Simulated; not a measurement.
# MoSe2 (P6_3/mmc): ε∞ across the axis, mean against volume, fitted and tested on a withheld row

The database entry behind the starting cell has ideal inner coordinates that were not refined, so it need not match the best structure at ambient conditions.

System: MoSe2 (P6_3/mmc), 4 Se and 2 Mo in the cell. From the study “Phonons of MoSe2 (P6_3/mmc) against volume”.

Method: DFT PBE+D3(BJ), scalar-relativistic, plane waves, PAW; PAW set soft_1. Settings shared by all rows: cutoff 420 eV. Only the zone centre was solved, so an instability at another wavevector cannot show here.

Each row is one cell with its response, relaxed at fixed volume as far as symmetry leaves anything free; energies are extrapolated to zero smearing, and E0 is that at rest; the axis is the Cartesian z axis of the cell; shape and atoms are relaxed in each cell where symmetry leaves them free.

The table, with one value held back:

```
volume (Å³/atom)  ε∞ across the axis, mean
          17.758                    18.090
          18.153                    17.873
          18.548                    17.667
          18.942                    17.466
          19.337                    17.263
          19.534                         ?
          19.732                    17.051
          20.126                    16.835
          20.521                    16.605
          20.915                    16.362
```

**Question.** Fit the rows given and predict the ε∞ across the axis, mean at volume = 19.534 Å³/atom.

**Law.** No simple law fixes how ε∞ follows the volume; over a few percent its logarithm is smooth, so a cubic in u = ln(V/19.534) is fitted. In symbols, ln ε∞ = c0 + c1 u + c2 u² + c3 u³.

**Fit.** Least squares on 9 rows gives c0 = 2.84249, c1 = -0.60258, c2 = -1.00273 and c3 = -5.24772.

```
volume (Å³/atom)   ln ε∞  computed      fit  computed − fit
          17.758  2.8954    18.090  18.0901         -0.0001
          18.153  2.8833    17.873  17.8740         -0.0010
          18.548  2.8717    17.667  17.6677         -0.0007
          18.942  2.8603    17.466  17.4657          0.0003
          19.337  2.8486    17.263  17.2619          0.0011
          19.732  2.8362    17.051  17.0526         -0.0016
          20.126  2.8235    16.835  16.8351         -0.0001
          20.521  2.8097    16.605  16.6053         -0.0003
          20.915  2.7950    16.362  16.3622         -0.0002
```

At u = 0 the slope d ln ε∞ / d ln V is -0.603, so ε∞ falls as the cell expands.

**Prediction.** At volume = 19.534 Å³/atom, the fit gives ln ε∞ = 2.8425, so the law predicts 17.1584. The computed value is 17.158, within one unit of its last digit of the prediction. The row lies between fitted rows, so this is an interpolation.

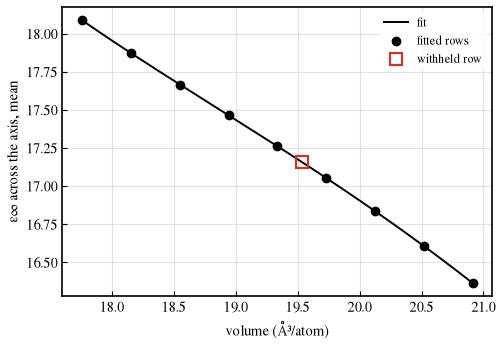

The rows, the fitted law and the withheld row.

Wall times in the study that this comes from, which may hold more runs than are used here (PBE+D3(BJ), MoSe2, 6 atoms, cutoff 420 eV), all on 4 threads of Intel Xeon Platinum 8488C (Sapphire Rapids), shared host:

| run | k-mesh | runs | wall time |
| --- | --- | --- | --- |
| cell relaxation | 9×9×2 | 2 | 9.9 to 13 s each |
| cell relaxation | 12×12×3 | 10 | 5.7 to 22 s each |
| DFPT phonons and Raman tensors | 12×12×3 | 1 | 18 min |
| DFPT phonons | 12×12×3 | 9 | 2.4 to 3.1 min each |

[Logs are printed without paths, hosts, clocks, repeated set-up lines and the standing remarks that a program may print on its own settings, such as how far it seeks lower states.]

[Hosts, paths, dates, database ids (printed as entryN), source tags and the programs' standing remarks are cut or masked in the printed files.]
